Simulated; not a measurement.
# Bands by layer and vacuum level of bilayer T-GeI2, part 2 of 3

How far below the vacuum do the levels of bilayer T-GeI2 lie, and where along the normal do they sit?

DFT, PBEsol, plane-wave PAW, default files, scalar-relativistic (the session's first sound run).

So far, gap on the k-mesh (eV): step 3 (relaxation) 1.95.

**4. Layer-resolved bands, DOS and potential**

This is the main run. States are solved along the surface zone's path and weighed by where they lie along the normal, since photoemission sees the top layers.

The input, input.yaml:

```yaml
crystal:
  lattice:
    - [4.1300000002, 0.0, 0.0]
    - [-2.0650000001, 3.5766849178, 0.0]
    - [0.0, 0.0, 25.185]
  atoms:
    - { symbol: I, position: [0.3333333333, 0.6666666667, 0.7004005678] }
    - { symbol: Ge, position: [0.0, 0.0, 0.6310210216] }
    - { symbol: I, position: [0.6666666667, 0.3333333333, 0.5616307522] }
    - { symbol: I, position: [0.3333333333, 0.6666666667, 0.4383692478] }
    - { symbol: Ge, position: [0.0, 0.0, 0.3689789784] }
    - { symbol: I, position: [0.6666666667, 0.3333333333, 0.2995994322] }
kpoints:
  mp_grid: { grid: [6, 6, 1] }
scf:
  occupations: { method: fermi_dirac, width: 0.02 }
  n_extra_bands: 12
hamiltonian:
  xc: pbesol
  pseudopotentials: { kind: paw }
output:
  forces: true
  write_potential: true
  volumetric_format: []
  efg: { contact_densities: true }
  dos:
    projected: true
    de: 0.05
    e_range: [-30, 12]
    method: { smearing: { sigma: 0.12, scheme: gaussian } }
  eigenstates:
    kpoints:
      - [0.33333333, 0.33333333, 0.0]
      - [0.31666667, 0.31666667, 0.0]
      - [0.3, 0.3, 0.0]
      - [0.28333333, 0.28333333, 0.0]
      - [0.26666667, 0.26666667, 0.0]
      - [0.25, 0.25, 0.0]
      # [... 40 more points ...]
      - [0.36666667, 0.26666667, 0.0]
      - [0.35, 0.3, 0.0]
    e_range: [-8.0, 6.0]
    unfold:
      supercell_matrix: [[1, 0, 0], [0, 1, 0], [0, 0, 1]]
      layers:
        axis: 3
        edges: [0.140775, 0.403674, 0.403774, 0.596226, 0.596326, 0.859224]
```

Started as:

```sh
> dft run input.yaml --threads 4 --pin off --max-ram 12288MiB --backend cpu --events-out ev --progress --plain --runs-dir out
```

Numbers of over 12 decimals in the logs are rounded to 6 here.

Log:

```text
[...]
I: output.efg is read without spin–orbit coupling, which moves field gradients at and beside such atoms by some per cent and up to a factor of two; PAW files take it under magnetization.noncollinear and magnetization.spin_orbit
[...]
Crystal: 6 atoms, lattice volume = 372.025 Å³
Basis set: ecut = 420 eV, 7189 PW (Γ), exchange–correlation on 60×60×360 points (8 copies of the dense FFT grid, shifted against one another)
Bands: 60, of which v1, the nominal top of the filled ones, is band 48 counted from 1 (47 counted from 0)
Symmetry: 12 space group operations
[...]
k-points: 7 of 36
[...]
SCF iter   1: F=—  HF=-38238.080202 eV  |F-HF|=—  |Δ(HF+E_count)|=         —  Δρ=1.28e-3  dr2=1.42e-2  ethr=1.77e-3  ⟨swp⟩=11.1  Hψ=1987  notcnv=0
[...]
SCF iter   8: F=-38238.075798 eV  HF=-38238.075798 eV  |F-HF|=3.84e-8  |Δ(HF+E_count)|=   7.92e-7  Δρ=3.21e-6  dr2=7.16e-8  ethr=1.04e-10  ⟨swp⟩=18.4  Hψ=3557  notcnv=0
SCF 1 converged in 8 iterations: F = -38238.075798 eV  dr2 = 7.16e-8
[...]
WARN: The input density's exchange-correlation potential varies sharply where the density is thin. Do not read a vacuum level from v_tot or v_xc, or from such a field of the output density. On a cell that repeats whose density bears no net charge and no dipole along the vacuum's axis use v_es (v_loc + v_h of the components); under efield.dipole_correction with no amplitude use v_es + v_field, which holds any external [...]
SCF converged after 8 iterations
Free energy (F): -38238.075798 eV
[...]
Internal energy: -38238.075798 eV  (E = F + TS)
E sigma→0 (E₀):  -38238.075798 eV
Fermi energy:    1.947191 eV
[...]
--- Forces (eV/Å), atoms counted from 1 ---
  atom   1  I      0.00000000    -0.00000000     0.05986510
  atom   2  Ge     0.00000000     0.00000000     0.03226449
  atom   3  I      0.00000000     0.00000000     0.03690734
  atom   4  I      0.00000000    -0.00000000    -0.03690734
  atom   5  Ge    -0.00000000    -0.00000000    -0.03226449
  atom   6  I      0.00000000     0.00000000    -0.05986510
  max |Σ_I F_I| component: 1.39e-17 eV/Å
--- PAW observables at the nuclei: V_zz in 10²¹ V/m², potentials from the cell's mean, atoms counted from 1 ---
  atom   1  I  V_zz =    +2.697284   η = 0.0000   by run symmetry: allowed
            electrostatic potential = -8881.440228 V   contact ρ = 1601692.388437 e/Å³
  atom   2  Ge V_zz =    +0.311250   η = 0.0000   by run symmetry: allowed
            electrostatic potential = -4313.723517 V   contact ρ = 209914.919696 e/Å³
  atom   3  I  V_zz =    +3.587809   η = 0.0000   by run symmetry: allowed
            electrostatic potential = -8881.401979 V   contact ρ = 1601695.947118 e/Å³
  atom   4  I  V_zz =    +3.587809   η = 0.0000   by run symmetry: allowed
            electrostatic potential = -8881.401979 V   contact ρ = 1601695.947118 e/Å³
  atom   5  Ge V_zz =    +0.311250   η = 0.0000   by run symmetry: allowed
            electrostatic potential = -4313.723517 V   contact ρ = 209914.919696 e/Å³
  atom   6  I  V_zz =    +2.697284   η = 0.0000   by run symmetry: allowed
            electrostatic potential = -8881.440228 V   contact ρ = 1601692.388437 e/Å³
--- Band table (eV; the first three rows and the last of 7) ---
  k-point 0: bands = [... 44 lower, -0.0301, -0.0301, 0.0654, 0.8575, 2.9025, 3.0751, 3.4756, 3.4756, ... 8 higher]
  k-point 1: bands = [... 44 lower, -0.1215, 0.0424, 0.7487, 0.9560, 3.2476, 3.5694, 3.7997, 3.9590, ... 8 higher]
  k-point 2: bands = [... 44 lower, -0.3672, -0.1363, 0.0110, 0.3546, 3.5438, 3.8951, 4.1517, 4.2439, ... 8 higher]
  k-point 6: bands = [... 44 lower, -0.5447, -0.5447, 0.1370, 0.6304, 4.0215, 4.0215, 4.6760, 4.7449, ... 8 higher]
```

The job ended after 18 s (4 threads of Arm Neoverse V1, shared host; peak memory 1.1 GiB).

Numbers from this step:

```yaml
free_energy: -38238.0758 eV
gap_on_the_k_mesh: 1.947 eV
zero_of_energy: valence-band maximum
share_of_occupied_states_in_no_projected_shell: 0.0036 of the occupied states in the window
```

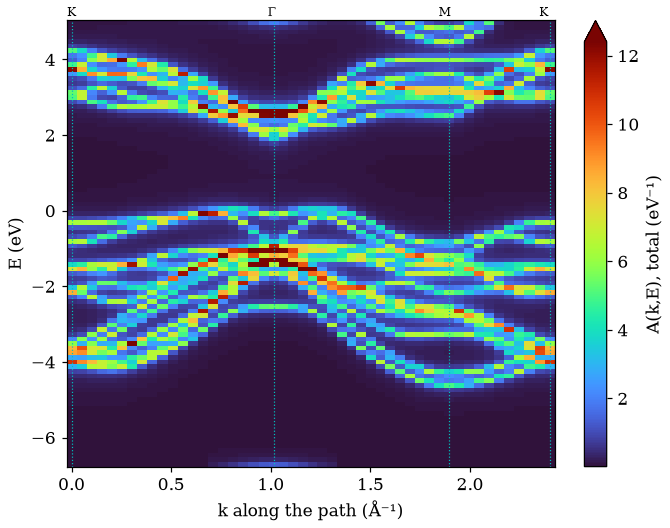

A(k,E), total over k along the path and E. Zero: valence-band maximum.

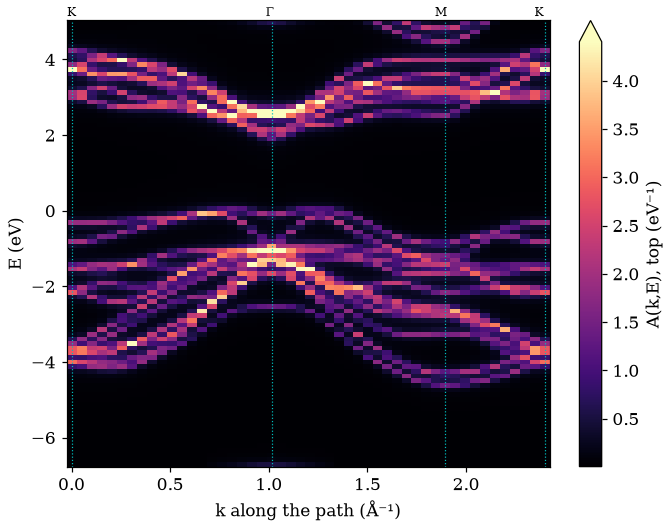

A(k,E), top over k along the path and E. Zero: valence-band maximum.

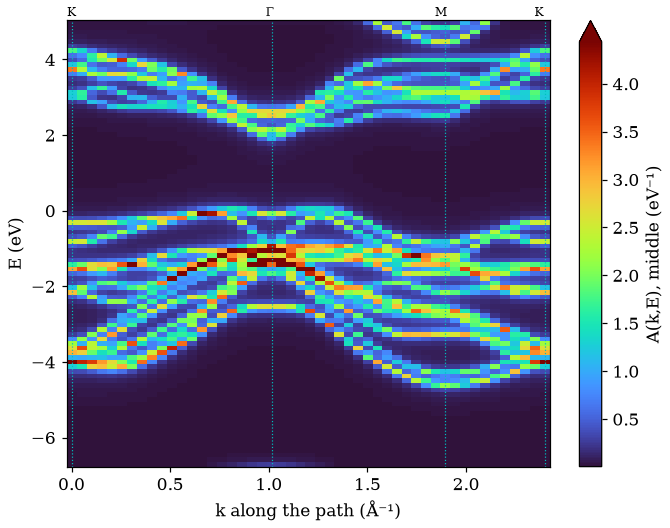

A(k,E), middle over k along the path and E. Zero: valence-band maximum.

Peaks of A(k,E) at the labelled points: for each region the eleven nearest the zero at most, each over 6 % of that point's highest, and the highest may be left out; weight and spread sum the levels within three half widths or 0.3 eV, so near peaks share levels. Peaks of the spectral function, the first 40 of 95 rows:

```csv
point,weight on,E (eV),A (1/eV),weight near the peak,rms spread of levels (eV)
K,total,-4.03,13.23,2,0
K,total,-3.69,18.6,4,0.095
K,total,-3.49,7.339,4,0.095
K,total,-2.13,12.76,2,0
K,total,-1.51,12.56,2,0
K,total,-0.83,6.298,1,0
K,total,-0.33,6.453,1,0
K,total,3.07,12.69,2,0
K,total,3.79,14.97,3,0.032
K,total,4.21,6.527,1,0
K,top,-4.03,3.726,0.559,0
K,top,-3.69,6.336,1.318,0.092
K,top,-3.49,2.266,1.318,0.092
K,top,-2.13,4.184,0.657,0
K,top,-1.51,3.57,0.568,0
K,top,-0.83,1.921,0.305,0
K,top,-0.33,1.917,0.297,0
K,top,3.07,4.81,0.758,0
K,top,3.79,5.615,1.1,0.032
K,top,4.21,2.113,0.322,0
K,middle,-4.03,5.772,0.88,0
K,middle,-3.71,6.105,1.363,0.101
K,middle,-3.49,2.803,1.363,0.101
K,middle,-2.13,4.386,0.686,0
K,middle,-1.51,5.411,0.864,0
K,middle,-0.83,2.454,0.389,0
K,middle,-0.33,2.617,0.406,0
K,middle,3.07,3.065,0.482,0
K,middle,3.79,3.729,0.797,0.034
K,middle,4.21,2.294,0.355,0
Γ,total,-2.55,6.447,1,0
Γ,total,-1.67,7.09,1,0
Γ,total,-1.35,16.2,6,0.113
Γ,total,-1.27,16.57,8,0.145
Γ,total,-1.09,16.97,9,0.162
Γ,total,-0.99,17.5,7,0.129
Γ,total,-0.09,6.304,1,0
Γ,total,1.95,7.019,2,0.086
Γ,total,2.11,7.071,2,0.086
Γ,total,2.53,14.06,4,0.067
```

The DOS has structure finer than the step of the table below, so its rows give means over 2 eV, whole bins alone (the curve runs from -26.2 to 6.32 eV). Peaks (eV: height): total -24.3: 88.5, -12.1: 14.0; I 5p -3.2: 5.62, -1.9: 8.69, -1.5: 9.20, -0.6: 4.32; I 5s -12.1: 13.1; Ge 4s -7.8: 5.31, -7.4: 2.77, -0.6: 1.09; Ge 4p -12.3: 0.939, -3.2: 1.86, 3.0: 6.07.

Table of DOS by E, zero at the valence-band maximum; means over each step; values in states/eV/cell:

```csv
E (eV),total,I 5p,I 5s,Ge 4s,Ge 4p,Ge 3d
-24,10.00,0.00166,8.5e-4,0,7.5e-5,10.00
-22,0,0,0,0,0,0
-20,0,0,0,0,0,0
-18,0,0,0,0,0,0
-16,0,0,0,0,0,0
-14,0.271,0.00615,0.216,0.0396,0.00883,0
-12,3.73,0.0309,3.34,0.102,0.250,8.7e-4
-10,0,0,0,0,0,0
-8,1.84,0.420,0.146,1.27,3.1e-4,0
-6,0.158,0.0358,0.0289,0.0924,3.6e-5,0
-4,3.38,2.35,0.0505,0.0210,0.941,2.2e-4
-2,6.50,5.62,0.0461,0.0855,0.704,0.00128
0,2.12,1.68,0.00439,0.369,0.0334,1.9e-4
2,1.92,0.435,0.0639,0.00240,1.29,0
4,4.43,1.27,0.0867,0.00296,2.41,0
```

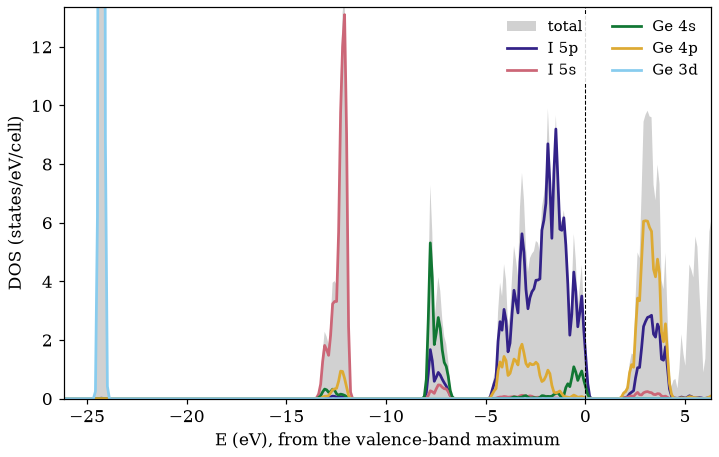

DOS, plotted against E. The peaks of deep states run off the scale.

Sums over each group's atoms; a table of it gives point samples, which can step over narrow peaks. DOS of the group against E, zero at the valence-band maximum; 7 of 12 lines; values in states/eV:

```csv
E (eV),other layers: I 5p,layer 1: I 5p,layer 3: I 5p,other layers: I 5s,layer 2: Ge 4s,other layers: Ge 4s,layer 2: Ge 4p
-5,3.7e-4,1.4e-4,2.2e-4,7.2e-6,0,0,1.9e-4
0,0.805,0.380,0.425,0.00216,0.219,0.219,0.0138
5,0.0191,0.00838,0.0108,5.5e-4,0.00122,0.00122,0.0119
```

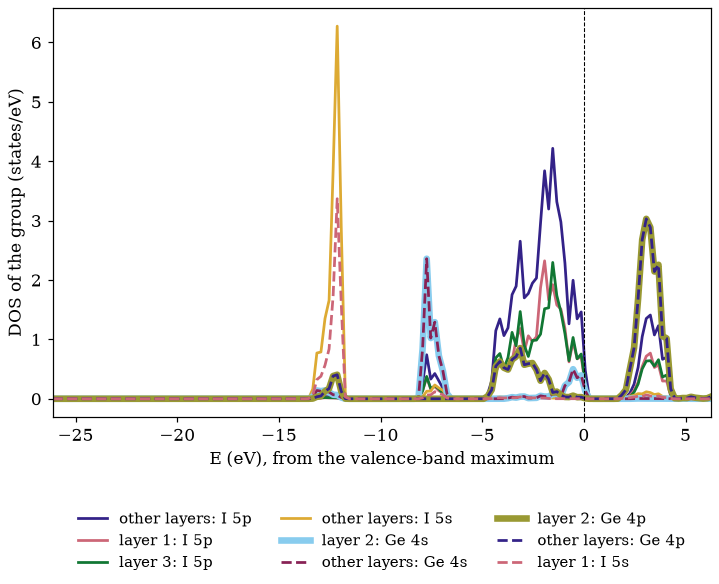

DOS of the group against E.

Simulated valence spectra by photon energy, shown to 13 eV, since a deeper line would dwarf them at some energies; the 100 % can be that line's tail at the edge; this run's widths, added to any smearing of the DOS itself: Gaussian 0.2 eV, Lorentzian 0.1 eV. Table of intensity by binding energy, zero at the valence-band maximum; values in % of the maximum within 13 eV:

```csv
binding energy (eV),21.2 eV,60 eV,1486.7 eV,2150 eV,5414.7 eV
-1,0.750,0.662,0.517,0.490,0.374
0,21.7,20.0,15.9,15.2,11.9
1,66.0,51.2,40.9,39.2,29.9
2,91.2,69.3,54.4,51.8,38.9
3,59.6,43.6,37.1,34.9,25.7
4,37.7,27.3,23.5,21.9,15.8
5,1.51,1.25,1.04,0.972,0.719
6,0.516,0.740,0.570,0.538,0.430
7,5.82,18.4,14.4,14.0,12.1
8,5.13,17.0,12.7,12.2,10.3
9,0.198,0.604,0.448,0.424,0.361
10,0.107,0.497,0.391,0.371,0.334
11,0.0742,1.01,0.909,0.889,0.858
12,-,77.0,76.3,76.4,76.5
```

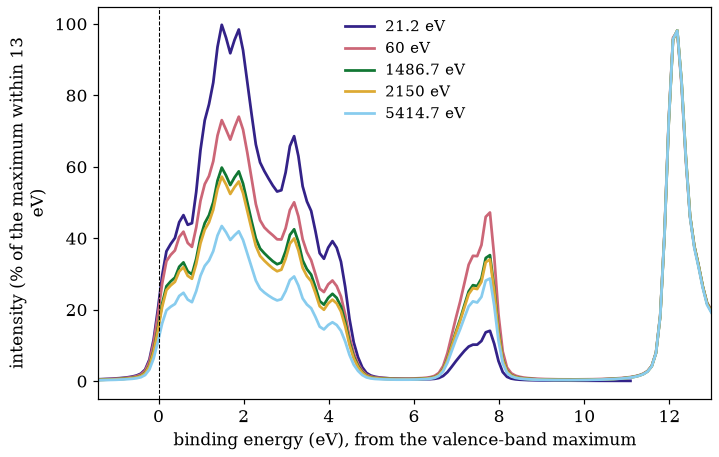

Intensity, plotted against binding energy.

Maxima picked by a test of local sharpness, so broad peaks and shoulders can be missing; peaks within 0.45 eV of a curve's cut are left out. Valence peaks, by row:

```csv
photon energy (eV),binding energy (eV),height (% of the maximum within 13 eV),main shell,its share (%)
21.2,7.759,14.52,I 5p,99.53
21.2,4.059,39.26,I 5p,84.98
21.2,3.159,68.92,I 5p,88.83
21.2,1.859,98.81,I 5p,96.07
21.2,1.509,100,I 5p,98.59
21.2,0.5588,46.72,I 5p,98.94
60,24.26,3127,Ge 3d,100
60,12.16,100,I 5s,95.65
60,7.759,48.72,Ge 4s,74.43
60,4.059,28.28,I 5p,83.7
60,3.159,50.26,I 5p,86.65
60,1.859,74.11,I 5p,94.49
60,1.509,73.2,I 5p,95.96
60,0.5588,42.16,I 5p,78.57
1487,24.26,948.6,Ge 3d,99.99
1487,12.16,100,I 5s,96.04
1487,7.759,36.42,Ge 4s,71.3
1487,4.059,24.49,I 5p,79.41
1487,3.159,42.76,I 5p,83.4
1487,1.859,58.95,I 5p,93.06
1487,1.509,59.91,I 5p,95.81
1487,0.5588,33.49,I 5p,80.26
2150,24.26,504.6,Ge 3d,99.98
2150,12.16,100,I 5s,96.64
2150,7.759,35.18,Ge 4s,71.25
2150,4.059,22.84,I 5p,81.73
2150,3.159,40.19,I 5p,85.19
2150,1.859,56.11,I 5p,93.79
2150,1.509,57.35,I 5p,96.1
2150,0.5588,32.13,I 5p,80.33
5415,24.26,86.79,Ge 3d,99.89
5415,12.16,100,I 5s,97.99
5415,7.759,29.67,Ge 4s,72.4
5415,7.409,22.36,Ge 4s,64.36
5415,4.059,16.5,I 5p,85.99
5415,3.159,29.49,I 5p,88.23
5415,1.859,42.12,I 5p,94.86
5415,1.509,43.5,I 5p,96.29
5415,0.5588,24.93,I 5p,78.67
```

From the valence-band maximum. The planar mean, electrostatic potential by z:

```csv
z (Å),"planar mean, electrostatic potential (eV)"
0,5.56
1,5.56
2,5.56
3,5.56
4,5.55
5,5.53
6,5.01
7,-0.748
8,-1.91
9,-3.54
10,-1.72
11,-0.875
12,2.27
13,3.60
14,-0.824
15,-1.62
16,-4.16
17,-1.94
18,-0.975
19,4.60
20,5.51
21,5.55
22,5.56
23,5.56
24,5.56
25,5.56
```

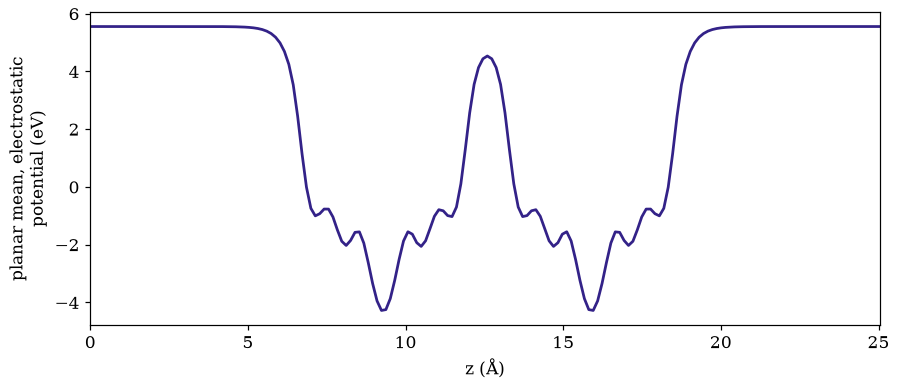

Planar mean, electrostatic potential against z.

The intensity has structure finer than the step of the table below, so its rows give means over 2.5 eV, whole bins alone (the curve runs from -26.2 to 1.42 eV). Peaks (eV: height): Ge K-beta valence -12.28: 22.8, -3.18: 100.0; Ge K-beta valence, E along x -12.38: 22.1, -3.18: 100; Ge K-beta valence, E along y -12.38: 22.1, -3.18: 100; Ge K-beta valence, E along z -12.18: 24.3, -3.18: 99.4; Ge L3-N1 -7.58: 99.9, -0.48: 29.2.

Shapes are the site's partial DOS without matrix elements, which overweights lines from ligand s bands. Intensity against emission energy less the core level's binding energy, zero at the valence-band maximum; means over each step; values in % of the unpolarised maximum:

```csv
emission energy less the core level's binding energy (eV),Ge K-beta valence,"Ge K-beta valence, E along x","Ge K-beta valence, E along y","Ge K-beta valence, E along z",Ge L3-N1
-22.5,0.596,0.595,0.595,0.598,0.149
-20.0,0.881,0.879,0.879,0.884,0.222
-17.5,1.54,1.55,1.55,1.54,0.385
-15.0,4.41,4.50,4.50,4.22,1.21
-12.5,17.4,17.1,17.1,18.0,6.81
-10.0,7.48,7.21,7.21,8.02,5.85
-7.5,9.37,9.19,9.19,9.73,56.5
-5.0,47.3,46.1,46.1,49.6,5.98
-2.5,82.3,83.2,83.2,80.6,6.95
0.0,21.3,22.4,22.4,19.0,16.4
```

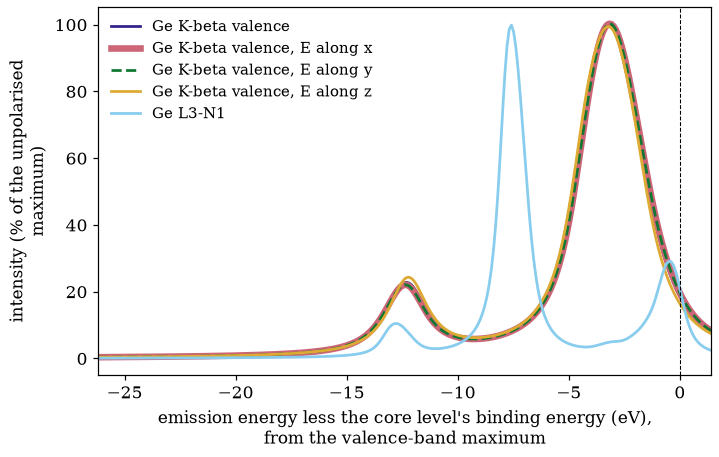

Intensity against emission energy less the core level's binding energy.

Sums over each group's atoms; left-over states aren't shared out by site. Site centres, by row:

```csv
group,element,shell,occupied states,centre of occupied part (eV),centre up to the window's top (eV)
layer 1,I,5s,1.917,-11.83,-11.26
layer 1,I,5p,5.076,-2.306,-1.487
layer 2,Ge,4s,1.98,-6.278,-6.248
layer 2,Ge,4p,1.937,-4.298,0.6508
layer 2,Ge,3d,10,-24.27,-24.27
layer 3,I,5s,1.919,-11.85,-11.29
layer 3,I,5p,5.067,-2.394,-1.55
other layers,I,5s,3.836,-11.84,-11.28
other layers,I,5p,10.14,-2.35,-1.519
other layers,Ge,4s,1.98,-6.278,-6.248
other layers,Ge,4p,1.937,-4.298,0.6508
other layers,Ge,3d,10,-24.27,-24.27
```

The spectra weight each projected shell by its atomic cross section (Dirac–Hartree–Slater) and angular factor, for unpolarised light with the analyser at 54.7° from the beam. Broadening, on top of any smearing of the DOS itself: a Gaussian of 0.2 eV and a Lorentzian of 0.1 eV plus 0 times the binding energy (full widths), Fermi edge at 77 K. Each atom is damped by exp[−depth/(λ cos θ)], θ = 0° from the normal, λ from the universal curve. Curves are cut 10 eV under the photon energy, above any shell that the free atom's threshold puts out of reach, or at the lower edge of the window: 11.1 eV at 21.2 eV, 26.2 eV at 60 eV, 26.2 eV at 1486.7 eV, 26.2 eV at 2150 eV and 26.2 eV at 5414.7 eV. Dipole terms alone, which is rough above 3 keV; no background, satellites or final-state effects.

How the area divides among the shells (%):

```csv
shell,21.2 eV,60 eV,1486.7 eV,2150 eV,5414.7 eV
I 5s,0.0,4.6,11.2,15.9,29.9
I 5p,94.1,12.0,23.4,31.6,44.4
Ge 4s,0.0,2.6,4.5,6.1,9.7
Ge 4p,5.9,0.8,2.1,2.4,2.1
Ge 3d,0.0,80.1,58.8,44.0,14.0
```

Cross sections used, in Mb an electron:

```csv
shell,21.2 eV,60 eV,1486.7 eV,2150 eV,5414.7 eV
I 5s,-,0.063,9.6e-4,4.9e-4,8.5e-5
I 5p,1.9,0.062,7.5e-4,3.7e-4,4.8e-5
Ge 4s,0.0022,0.075,7.4e-4,3.7e-4,5.4e-5
Ge 4p,0.73,0.023,3.6e-4,1.5e-4,1.2e-5
Ge 3d,-,0.46,0.0019,5.3e-4,1.5e-5
```

(Continued in part 3 of 3.)

[Logs are printed without paths, hosts, clocks, repeated set-up lines and the standing remarks that a program may print on its own settings, such as how far it seeks lower states.]

[Hosts, paths, dates, database ids (printed as entryN), source tags and the programs' standing remarks are cut or masked in the printed files.]

[Maps of the electrostatic potential energy from the program leave out the sawtooth potential of an applied field or a dipole correction, so their vacuum need not be flat; work functions include it.]
